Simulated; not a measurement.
# Cd_Si in Si3N4 (P6_3/m), charge −1

Aim: the structure, spin and electronic states of Cd_Si in Si3N4 (P6_3/m) with charge −1. The model is a cell of 126 host atoms with 1 Si taken out and 1 Cd put in.

Calculated with an electronic-structure code; plane-wave PAW DFT, PBEsol; relaxation and single points of a defect supercell at fixed charge in a uniform background.

## Step 1: Set-up

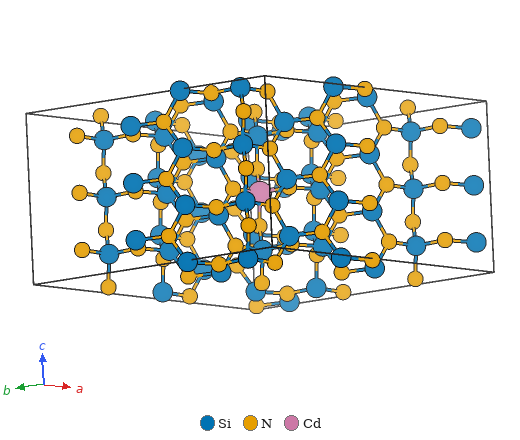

Start, viewed from a free direction; silicon blue, nitrogen orange, cadmium pink. Some periodic images of atoms are drawn too.

The cell holds 126 atoms: 53 Si, 72 N and 1 Cd. Cell: a = 13.206 Å, b = 13.206 Å, c = 8.731 Å, α = 90.0°, β = 90.0°, γ = 120.0°. It derives from Si3N4 (space group P6_3/m). Nearest the centre at fractional (0.353, 0.473, 0.583): Cd44 at 0.00 Å, N62 at 1.73 Å, N113 at 1.74 Å, N71 at 1.74 Å, N67 at 1.74 Å, Si86 at 2.91 Å, Si2 at 2.91 Å, Si56 at 3.00 Å. The cell carries charge −1.

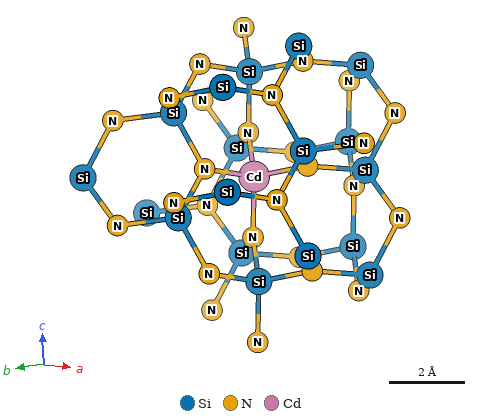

The atoms within 5 Å of the centre.

Known beforehand: the electronic dielectric constant, (4.29, 4.29, 4.37), and the static one, (8.29, 8.29, 8.25), from a response run on this crystal (DFPT, PBEsol) at that run's own cell.

The cell's shortest repeat is 8.7 Å.

The run is spin-polarised, with the moment locked to 1 μB.

## Step 2: Geometry, PBEsol

Random displacements of about 0.05 Å break the site symmetry at the start, so that the relaxation can reach a distorted minimum if there is one. Forces are taken at one point at (¼, ¼, ¼). The cell holds 1 electron more than the neutral one, with a uniform background that keeps it neutral on the whole. The electron count is odd, so at least one spin is unpaired; this run locks the moment at 1 μB.

Contents of qm1_M1.relax/input.yaml:

```yaml
crystal:
  lattice:
    - [11.43668588, 6.60297367, 0.0]
    - [-11.43668588, 6.60297367, 0.0]
    - [0.0, 0.0, 2.91025578]
  atoms:
    - { symbol: Si, position: [0.01950046, 0.80655545, 0.75] }
    - { symbol: Si, position: [0.3528338, 0.47322211, 0.75] }
    - { symbol: Si, position: [0.68616713, 0.13988878, 0.75] }
    - { symbol: Si, position: [0.21294502, 0.01950046, 0.25] }
    - { symbol: Si, position: [0.54627835, 0.68616713, 0.25] }
    - { symbol: Si, position: [0.87961168, 0.3528338, 0.25] }
    - { symbol: Si, position: [0.13988878, 0.45372165, 0.25] }
    - { symbol: Si, position: [0.47322211, 0.12038832, 0.25] }
    - { symbol: Si, position: [0.80655545, 0.78705498, 0.25] }
    - { symbol: Si, position: [0.19344455, 0.21294502, 0.75] }
    - { symbol: Si, position: [0.52677789, 0.87961168, 0.75] }
    - { symbol: Si, position: [0.86011122, 0.54627835, 0.75] }
    - { symbol: Si, position: [0.12038832, 0.6471662, 0.75] }
    - { symbol: Si, position: [0.45372165, 0.31383287, 0.75] }
    - { symbol: Si, position: [0.78705498, 0.98049954, 0.75] }
    - { symbol: Si, position: [0.31383287, 0.86011122, 0.25] }
    - { symbol: Si, position: [0.6471662, 0.52677789, 0.25] }
    - { symbol: Si, position: [0.98049954, 0.19344455, 0.25] }
    - { symbol: "N", position: [0.0, 0.66666667, 0.75] }
    - { symbol: "N", position: [0.33333333, 0.33333333, 0.75] }
    - { symbol: "N", position: [0.66666667, 0.0, 0.75] }
    - { symbol: "N", position: [0.0, 0.33333333, 0.25] }
    - { symbol: "N", position: [0.33333333, 0.0, 0.25] }
    - { symbol: "N", position: [0.66666667, 0.66666667, 0.25] }
    - { symbol: "N", position: [0.21345843, 0.45653274, 0.75] }
    - { symbol: "N", position: [0.54679176, 0.12319941, 0.75] }
    - { symbol: "N", position: [0.8801251, 0.78986608, 0.75] }
    - { symbol: "N", position: [0.09025902, 0.8801251, 0.25] }
    - { symbol: "N", position: [0.42359235, 0.54679176, 0.25] }
    - { symbol: "N", position: [0.75692569, 0.21345843, 0.25] }
    - { symbol: "N", position: [0.12319941, 0.57640765, 0.25] }
    - { symbol: "N", position: [0.45653274, 0.24307431, 0.25] }
    - { symbol: "N", position: [0.78986608, 0.90974098, 0.25] }
    - { symbol: "N", position: [0.21013392, 0.09025902, 0.75] }
    - { symbol: "N", position: [0.54346726, 0.75692569, 0.75] }
    - { symbol: "N", position: [0.87680059, 0.42359235, 0.75] }
    - { symbol: "N", position: [0.1198749, 0.21013392, 0.25] }
    - { symbol: "N", position: [0.45320824, 0.87680059, 0.25] }
    - { symbol: "N", position: [0.78654157, 0.54346726, 0.25] }
    - { symbol: "N", position: [0.24307431, 0.78654157, 0.75] }
    - { symbol: "N", position: [0.57640765, 0.45320824, 0.75] }
    - { symbol: "N", position: [0.90974098, 0.1198749, 0.75] }
  supercell: [1, 1, 3]
  defects: [{ substitution: { at: 43, symbol: Cd } }]
total_charge: -1
basis:
  ecutwfc: 420
  xc_grid: 2
hamiltonian:
  xc: pbesol
  pseudopotentials: { kind: paw, paw: { folder: soft_1 }, xc_functional: pbe }
kpoints:
  mp_grid: { grid: [1, 1, 1], shift: [0.25, 0.25, 0.25] }
magnetization:
  spin_polarized: true
  initial_magnetization: 1
  spin_locking: { lock_magnetization: hard }
scf:
  occupations: { method: fixed }
  max_iter: 80
output:
  forces: true
  charged_corrections: { epsilon: [4.29, 4.29, 4.37], static_epsilon: [8.29, 8.29, 8.25] }
relax:
  f_tol: 0.02
  max_steps: 80
  random_displacement: { amplitude: 0.05, seed: 8741 }
checkpoint:
  write: "../qm1_M1.relax.run"
  compress: false
  write_wavefunctions: true
  write_every: 100000
```

Command:

```console
dft run input.yaml --threads 8 --pin off --max-ram 15073MiB --backend cpu --events-out ev --progress --plain --runs-dir out
```

Numbers of over 12 decimals in the logs are rounded to 6 here.

The log of the run:

```text
[... repeated set-up lines and file paths are left out, and long positions are rounded to six places ...]
Engine: dft, aarch64-unknown-linux-gnu
Pseudopotentials: kind: paw
Pseudopotential: Si, paw, valence charge 4, recommended cutoff 420 eV (normal), soft_1/Si.paw
Pseudopotential: N, paw, valence charge 5, recommended cutoff 420 eV (normal), soft_1/N.paw
Pseudopotential: Cd, paw, valence charge 20, recommended cutoff 420 eV (normal), soft_1/Cd.paw
Functional definition: PBEsol
  exchange = pbesol_x
  correlation = pbesol_c
Crystal: 126 atoms, lattice volume = 1318.628 Å³
Basis set: ecut = 420 eV, 25805 PW (Γ), exchange–correlation on 180×180×120 points (8 copies of the dense FFT grid, shifted against one another)
Bands: 423, of which v1, the nominal top of the filled ones, is band 297 counted from 1 (296 counted from 0)
Symmetry: 1 space group operations
k-points: 1
Non-local potential: Si, projectors of the file, l = 0: 2, l = 1: 2, l = 2: 1
Non-local potential: N, projectors of the file, l = 0: 2, l = 1: 2, l = 2: 1
Non-local potential: Cd, projectors of the file, l = 0: 3, l = 1: 2, l = 2: 2, l = 3: 1
PAW form: soft (Blöchl's): semilocal exchange-correlation on the pseudo side does not see the compensation charge
PAW frozen core: Si, regenerated for the run's functional, and the local potential with it (the file was generated under x = pbe(κ = 0.804, μ = 0.219515), c = pbe(β = 0.066725))
PAW frozen core: N, regenerated for the run's functional, and the local potential with it (the file was generated under x = pbe(κ = 0.804, μ = 0.219515), c = pbe(β = 0.066725))
PAW frozen core: Cd, regenerated for the run's functional, and the local potential with it (the file was generated under x = pbe(κ = 0.804, μ = 0.219515), c = pbe(β = 0.066725))
PAW one-centre angular grid: Si, 110 points (default); XC on 64 Gauss nodes
PAW one-centre angular grid: N, 110 points (default); XC on 64 Gauss nodes
PAW one-centre angular grid: Cd, 590 points (default); XC on 64 Gauss nodes
Initial density: superposition of atomic densities (chi_scale 0.1, normalization cell, long waves kept (reshape's long-wave potential 0.54 eV rms))
Starting moments: Σ|m| = 1 μB on 126 of 126 sites
Initial wavefunctions: pseudopotential atomic-orbital guess
Functional: x = pbesol(κ = 0.804, μ = 0.123457), c = pbesol(β = 0.046)
SCF iter   1: F=—  HF=-68598.685652 eV  |F-HF|=—  |Δ(HF+E_count)|=         —  Δρ=7.36e-2 (↑7.36e-2 ↓7.32e-2)  dr2=3.21e2  dr2_m=8.37e-2  M=1.000 μB ∫|m|=1.014 μB  β_m=0.30  ethr=3.10e-3  ⟨swp⟩=6.0  Hψ=3326  notcnv=0  defer=246
preconditioner: auto → Resta (q_TF=auto, 2.388 Å⁻¹)  ε∞=3.6  [insulator: Δε(μ)=0.127 eV  Ē_g=15.419 eV  n_scr=294 (ndim 8)  ℏωp=24.7 eV  f_vac=0.012  ε∞_Penn≈3.6]
spin=Collinear: Resta preconditioning applied to the charge; magnetization (m = ρ↑ − ρ↓) channel mixes plain (no charge-response kernel on spin).
SCF iter   2: F=—  HF=-68522.684549 eV  |F-HF|=—  |Δ(HF+E_count)|=    7.60e1  Δρ=3.81e-2 (↑3.81e-2 ↓3.77e-2)  dr2=8.61e1  dr2_m=1.66e-2  M=1.000 μB ∫|m|=1.026 μB  β_m=0.44  ethr=3.10e-3  ⟨swp⟩=4.0  Hψ=1477  notcnv=0  defer=246
SCF iter   3: F=—  HF=-68500.728046 eV  |F-HF|=—  |Δ(HF+E_count)|=    2.20e1  Δρ=1.60e-2 (↑1.41e-2 ↓1.60e-2)  dr2=6.63e0  dr2_m=1.36e-1  M=1.000 μB ∫|m|=1.125 μB  β_m=0.64  ethr=3.10e-3  ⟨swp⟩=4.0  Hψ=2080  notcnv=0  defer=248
SCF iter   4: F=—  HF=-68499.847859 eV  |F-HF|=—  |Δ(HF+E_count)|=   8.80e-1  Δρ=6.51e-3 (↑6.51e-3 ↓6.03e-3)  dr2=1.60e0  dr2_m=1.73e-2  M=1.000 μB ∫|m|=1.083 μB  β_m=0.69  ethr=1.12e-3  ⟨swp⟩=3.0  Hψ=1464  notcnv=0  defer=247
SCF iter   5: F=—  HF=-68499.662812 eV  |F-HF|=—  |Δ(HF+E_count)|=   1.85e-1  Δρ=1.57e-3 (↑1.25e-3 ↓1.57e-3)  dr2=1.48e-1  dr2_m=1.47e-3  M=1.000 μB ∫|m|=1.080 μB  β_m=0.67  ethr=2.70e-4  ⟨swp⟩=2.5  Hψ=1458  notcnv=0  defer=249
SCF iter   6: F=—  HF=-68499.666528 eV  |F-HF|=—  |Δ(HF+E_count)|=   3.72e-3  Δρ=9.00e-4 (↑5.92e-4 ↓9.00e-4)  dr2=4.49e-2  dr2_m=1.03e-3  M=1.000 μB ∫|m|=1.081 μB  β_m=0.74  ethr=2.50e-5  ⟨swp⟩=3.5  Hψ=1109  notcnv=0  defer=249
SCF iter   7: F=—  HF=-68499.671650 eV  |F-HF|=—  |Δ(HF+E_count)|=   5.12e-3  Δρ=4.54e-4 (↑2.99e-4 ↓4.54e-4)  dr2=1.00e-2  dr2_m=2.03e-4  M=1.000 μB ∫|m|=1.076 μB  β_m=0.78  ethr=7.57e-6  ⟨swp⟩=4.0  Hψ=1097  notcnv=0  defer=249
SCF iter   8: F=—  HF=-68499.675869 eV  |F-HF|=—  |Δ(HF+E_count)|=   4.22e-3  Δρ=1.69e-4 (↑1.44e-4 ↓1.69e-4)  dr2=1.67e-3  dr2_m=1.48e-5  M=1.000 μB ∫|m|=1.072 μB  β_m=0.74  ethr=1.69e-6  ⟨swp⟩=3.0  Hψ=1168  notcnv=0  defer=249
SCF iter   9: F=—  HF=-68499.675745 eV  |F-HF|=—  |Δ(HF+E_count)|=   1.24e-4  Δρ=7.41e-5 (↑5.78e-5 ↓7.41e-5)  dr2=3.17e-4  dr2_m=4.44e-6  M=1.000 μB ∫|m|=1.072 μB  β_m=0.77  ethr=2.82e-7  ⟨swp⟩=2.0  Hψ=1295  notcnv=0  defer=249
SCF iter  10: F=—  HF=-68499.675968 eV  |F-HF|=—  |Δ(HF+E_count)|=   2.23e-4  Δρ=3.78e-5 (↑2.45e-5 ↓3.78e-5)  dr2=6.39e-5  dr2_m=1.33e-6  M=1.000 μB ∫|m|=1.072 μB  β_m=0.73  ethr=5.34e-8  ⟨swp⟩=2.0  Hψ=1251  notcnv=0  defer=249
SCF iter  11: F=—  HF=-68499.675997 eV  |F-HF|=—  |Δ(HF+E_count)|=   2.89e-5  Δρ=1.99e-5 (↑1.42e-5 ↓1.99e-5)  dr2=1.70e-5  dr2_m=3.88e-7  M=1.000 μB ∫|m|=1.072 μB  β_m=0.68  ethr=1.08e-8  ⟨swp⟩=3.0  Hψ=1142  notcnv=0  defer=249
SCF iter  12: F=-68499.676004 eV  HF=-68499.676003 eV  |F-HF|=1.44e-6  |Δ(HF+E_count)|=   5.73e-6  Δρ=5.03e-6 (↑4.37e-6 ↓5.03e-6)  dr2=1.43e-6  dr2_m=2.58e-8  M=1.000 μB ∫|m|=1.072 μB  ethr=1.69e-9  ⟨swp⟩=4.0  Hψ=2140  notcnv=0
SCF 1 converged in 12 iterations: F = -68499.676004 eV  dr2 = 1.43e-6
  greatest PAW one-centre occupation: 1.000 electrons in one spin orbital (limit 2), on the Cd atom at site 43 (counted from 0), in its partial waves of l = 0
relax step   1: F+E_penalty+E_count = -68499.67600425 eV  Δ(F+E_penalty+E_count) = +0.000e0 eV  max|allowed force component| = 1.193e1 eV/Å  Δτ_max = 0.0000 Å  (12 SCF iters, dr2 threshold 1.00e-5 eV, accepted)
[... the SCF cycles and remarks between the steps are left out from here to the last step ...]
relax step   2: F+E_penalty+E_count = -68507.36027041 eV  Δ(F+E_penalty+E_count) = -7.684e0 eV  max|allowed force component| = 4.317e0 eV/Å  Δτ_max = 0.1778 Å  (12 SCF iters, dr2 threshold 1.00e-4 eV, accepted)
relax step   3: F+E_penalty+E_count = -68509.98951095 eV  Δ(F+E_penalty+E_count) = -2.629e0 eV  max|allowed force component| = 6.236e-1 eV/Å  Δτ_max = 0.1507 Å  (14 SCF iters, dr2 threshold 1.00e-4 eV, accepted)
relax step   4: F+E_penalty+E_count = -68510.04662570 eV  Δ(F+E_penalty+E_count) = -5.711e-2 eV  max|allowed force component| = 5.301e-1 eV/Å  Δτ_max = 0.2000 Å  (13 SCF iters, dr2 threshold 2.43e-5 eV, accepted)
relax step   5: F+E_penalty+E_count = -68510.11970031 eV  Δ(F+E_penalty+E_count) = -7.307e-2 eV  max|allowed force component| = 1.706e-1 eV/Å  Δτ_max = 0.1959 Å  (12 SCF iters, dr2 threshold 1.76e-5 eV, accepted)
relax step   6: F+E_penalty+E_count = -68510.13314144 eV  Δ(F+E_penalty+E_count) = -1.344e-2 eV  max|allowed force component| = 1.143e-1 eV/Å  Δτ_max = 0.0574 Å  (14 SCF iters, dr2 threshold 3.02e-6 eV, accepted)
relax step   7: F+E_penalty+E_count = -68510.13571615 eV  Δ(F+E_penalty+E_count) = -2.575e-3 eV  max|allowed force component| = 2.940e-2 eV/Å  Δτ_max = 0.0230 Å  (11 SCF iters, dr2 threshold 1.35e-6 eV, accepted)
SCF iter   1: F=—  HF=-68510.136416 eV  |F-HF|=—  |Δ(HF+E_count)|=         —  Δρ=1.30e-4 (↑8.98e-5 ↓1.30e-4)  dr2=5.53e-4  dr2_m=2.82e-5  M=1.000 μB ∫|m|=1.073 μB  β_m=0.30  ethr=1.35e-5  ⟨swp⟩=4.0  Hψ=1028  notcnv=0  defer=249
SCF iter   2: F=—  HF=-68510.136492 eV  |F-HF|=—  |Δ(HF+E_count)|=   7.60e-5  Δρ=3.42e-4 (↑6.37e-5 ↓3.42e-4)  dr2=3.49e-3  dr2_m=3.19e-4  M=1.000 μB ∫|m|=1.072 μB  β_m=0.30  ethr=9.33e-8  ⟨swp⟩=2.0  Hψ=1309  notcnv=0  defer=244
SCF iter   3: F=—  HF=-68510.136464 eV  |F-HF|=—  |Δ(HF+E_count)|=   2.81e-5  Δρ=2.84e-4 (↑5.61e-5 ↓2.84e-4)  dr2=2.28e-3  dr2_m=2.25e-4  M=1.000 μB ∫|m|=1.073 μB  β_m=0.23  ethr=9.33e-8  ⟨swp⟩=2.0  Hψ=1051  notcnv=0  defer=244
SCF iter   4: F=—  HF=-68510.136402 eV  |F-HF|=—  |Δ(HF+E_count)|=   6.15e-5  Δρ=1.34e-4 (↑2.95e-5 ↓1.34e-4)  dr2=5.08e-4  dr2_m=4.98e-5  M=1.000 μB ∫|m|=1.073 μB  β_m=0.29  ethr=9.33e-8  ⟨swp⟩=1.0  Hψ=602  notcnv=0  defer=244
SCF iter   5: F=—  HF=-68510.136397 eV  |F-HF|=—  |Δ(HF+E_count)|=   4.97e-6  Δρ=2.94e-5 (↑9.52e-6 ↓2.94e-5)  dr2=2.50e-5  dr2_m=2.37e-6  M=1.000 μB ∫|m|=1.072 μB  β_m=0.48  ethr=8.57e-8  ⟨swp⟩=1.0  Hψ=602  notcnv=0  defer=244
SCF iter   6: F=—  HF=-68510.135930 eV  |F-HF|=—  |Δ(HF+E_count)|=   4.67e-4  Δρ=5.74e-6 (↑2.75e-6 ↓5.74e-6)  dr2=9.72e-7  dr2_m=8.09e-8  M=1.000 μB ∫|m|=1.072 μB  β_m=0.46  ethr=4.21e-9  ⟨swp⟩=1.5  Hψ=606  notcnv=0  defer=244
SCF iter   7: F=—  HF=-68510.135930 eV  |F-HF|=—  |Δ(HF+E_count)|=   6.38e-8  Δρ=2.73e-6 (↑1.15e-6 ↓2.73e-6)  dr2=1.71e-7  dr2_m=2.40e-8  M=1.000 μB ∫|m|=1.072 μB  β_m=0.48  ethr=1.64e-10  ⟨swp⟩=2.0  Hψ=1051  notcnv=0  defer=244
SCF iter   8: F=—  HF=-68510.135930 eV  |F-HF|=—  |Δ(HF+E_count)|=   5.31e-9  Δρ=2.20e-6 (↑6.49e-7 ↓2.20e-6)  dr2=1.14e-7  dr2_m=1.62e-8  M=1.000 μB ∫|m|=1.072 μB  β_m=0.72  ethr=1.69e-11  ⟨swp⟩=3.0  Hψ=1981  notcnv=0
iter 9 did not close the SCF: its close was put off for a magnetic moment that had not settled (scf_convergence_deferred on its scf_iter line)
SCF iter   9: F=-68510.135930 eV  HF=-68510.135930 eV  |F-HF|=2.51e-8  |Δ(HF+E_count)|=   7.31e-9  Δρ=9.82e-7 (↑2.31e-7 ↓9.82e-7)  dr2=3.03e-8  dr2_m=2.64e-9  M=1.000 μB ∫|m|=1.072 μB  β_m=0.61  ethr=1.69e-11  ⟨swp⟩=3.0  Hψ=1895  notcnv=0
SCF iter  10: F=-68510.135930 eV  HF=-68510.135930 eV  |F-HF|=4.95e-10  |Δ(HF+E_count)|=  8.59e-10  Δρ=1.68e-7 (↑9.94e-8 ↓1.68e-7)  dr2=1.07e-9  dr2_m=3.69e-11  M=1.000 μB ∫|m|=1.072 μB  ethr=5.12e-12  ⟨swp⟩=2.0  Hψ=1917  notcnv=0
SCF 8 converged in 10 iterations: F = -68510.135930 eV  dr2 = 1.07e-9
relax step   8: F+E_penalty+E_count = -68510.13593018 eV  Δ(F+E_penalty+E_count) = -2.140e-4 eV  max|allowed force component| = 8.767e-3 eV/Å  Δτ_max = 0.0028 Å  (10 SCF iters, accepted)
NSCF: frozen V_eff on 1 k-points
the band table was solved once a step of the walk had ended and its energy, with any forces and stress, was formed, with the checks that follow a solve (4355 applications of the Hamiltonian). They found nothing against the state; [...]
SCF converged after 10 iterations
Stability checked in part: among states of this total moment the steps that led to this state did not find it unstable. No probe was made; neither looks for a lower state of another moment (fixed_total_moment; see scf.lower_state_search)
Magnetization: 1.0000 μB (297.0000 up, 296.0000 down)
Absolute magnetization: 1.0740 μB (∫|ρ↑−ρ↓|, with the PAW one-centre terms)
Spin contamination: 0.0015 ħ² per cell (⟨S²⟩ above its minimum at these occupations)
Per-site moments (μB) at R_I (Å): [(8.29723888765126e-6, 0.710546), (0.000343905, 0.679612), (3.250638795039479e-5, 0.709642), [... 123 left out ...]
Free energy (F): -68510.135930 eV
Harris-Foulkes:  -68510.135930 eV  (|F-HF|=4.95e-10)
Internal energy: -68510.135930 eV  (E = F + TS)
E sigma→0 (E₀):  -68510.135930 eV
Fermi energy:    8.276919 (↑ 8.181019, ↓ 8.276919) eV
--- Per-component energies (eV) ---
  E_band       = 78.287942
  E_kinetic    = 12384.911768
  E_local      = -23020.837775  (includes V_loc(G=0)·N_el)
  E_nonlocal   = 3784.337260
  E_hartree    = 8691.863154
  E_xc         = -7489.934616
  E_vxc        = -8300.501587  (∫ρ·V_xc dr)
  E_paw        = -39328.898690  (= ΣΔE_a)
  E_vpaw       = -2153.413630  (= ΣTr[D̂ρ^β])
  E_aug_tail   = 0.065228  (compensation charges beyond the density's cutoff)
  E_ewald      = -23535.680053
  E_core_change = 4.037793  (= ΣΔE_core)
  E_smearing   = -0.000000  (= −TS)
  E_closure    = -0.000000  (closes the sum)
  E_deformation_potential = -16.392671  (in the stress; not in F)
  Σ components = -68510.135930   (vs F -68510.135930, Δ=0.00e0)
--- Forces (eV/Å), atoms counted from 1 ---
  atom   1  Si     0.00170673     0.00215848     0.00130356
  atom   2  Si    -0.00017457     0.00256406     0.00252323
  [... 41 atoms left out ...]
  atom  44  Cd     0.00014112     0.00459429     0.00358998
  [... 2 atoms left out ...]
  atom  47  Si    -0.00146844    -0.00725260     0.00177185
  [... 4 atoms left out ...]
  atom  52  Si     0.00014899    -0.00876676    -0.00061041
  [... 3 atoms left out ...]
  atom  56  Si     0.00724875    -0.00017627    -0.00062320
  [... 5 atoms left out ...]
  atom  62  N     -0.00063276     0.00065740     0.00056578
  [... 4 atoms left out ...]
  atom  67  N     -0.00682785    -0.00246148     0.00039163
  [... 3 atoms left out ...]
  atom  71  N      0.00165249     0.00359905    -0.00474308
  [... 14 atoms left out ...]
  atom  86  Si    -0.00076204    -0.00021092    -0.00382718
  [... 26 atoms left out ...]
  atom 113  N      0.00105757     0.00267371     0.00237103
  [... 13 atoms left out ...]
  max |Σ_I F_I| component: 1.25e-5 eV/Å
--- Charged-cell corrections in eV (Makov–Payne, q = -1.000 e, ε = [8.290, 8.290, 8.250]) ---
  F (periodic)     = -68510.135930  (uncorrected; the corrections below are reported, never added to it)
  E_corr1          = +0.218289  (monopole, q²α_M/2ε̄L, of the cell on which ε is isotropic)
  F Makov-Payne    = -68509.917641  (F + E_corr1; no measured alignment; for a localised charge, not one spread in a band: unchecked)
  no potential alignment in this run, which stands beside a crystal: run the host's input off dft write-host-input, and read the two finished runs by dft place-levels (neither reads a slab, a wire or a sheet, whose cell leaves a vacuum)
--- Band table (eV) ---
  k-point 0 ↑: bands = ["-91.9174", "-53.0915", "-53.0314", "-52.9998", [... 415 left out ...] "17.2954", "17.3423", "17.3562", "17.3725"]
  k-point 0 ↓: bands = ["-91.8843", "-53.0532", "-53.0037", "-52.9688", [... 415 left out ...] "17.3016", "17.3463", "17.3614", "17.3761"]
--- Relaxed structure (8 steps of the walk, 8 accepted, 0 SCFs on fresh bases) ---
  F+E_penalty+E_count = -68510.13593018 eV   max|allowed force component| = 8.767e-3 eV/Å
  atoms:
    - { symbol: Si, position: [0.019316, 0.805491, 0.248047] }
    - { symbol: Si, position: [0.353051, 0.476478, 0.248057] }
    [... 41 atoms left out ...]
    - { symbol: Cd, position: [0.358485, 0.476384, 0.583102] }
    [... 2 atoms left out ...]
    - { symbol: Si, position: [0.553384, 0.692435, 0.411180] }
    [... 4 atoms left out ...]
    - { symbol: Si, position: [0.187714, 0.202277, 0.582791] }
    [... 3 atoms left out ...]
    - { symbol: Si, position: [0.457798, 0.309667, 0.582737] }
    [... 5 atoms left out ...]
    - { symbol: N, position: [0.329189, 0.306759, 0.582467] }
    [... 4 atoms left out ...]
    - { symbol: N, position: [0.189868, 0.448412, 0.582875] }
    [... 3 atoms left out ...]
    - { symbol: N, position: [0.440238, 0.559355, 0.386026] }
    [... 14 atoms left out ...]
    - { symbol: Si, position: [0.352989, 0.476470, 0.917878] }
    [... 26 atoms left out ...]
    - { symbol: N, position: [0.440122, 0.559580, 0.779984] }
    [... 13 atoms left out ...]
```

Wall time 7.3 min (8 threads of Arm Neoverse V1, shared host); peak memory 5.8 GiB.

(Continued in part 2 of 2.)

[Logs are printed without paths, hosts, clocks, repeated set-up lines and the standing remarks that a program may print on its own settings, such as how far it seeks lower states.]

[Hosts, paths, dates, database ids (printed as entryN), source tags and the programs' standing remarks are cut or masked in the printed files.]

[A defect's name tells the site on which it was built; relaxed atoms can leave that site.]

[For some hosts the program warned that the k-mesh of the response run may be too coarse for force constants and the static dielectric constant; such warnings are not shown here.]
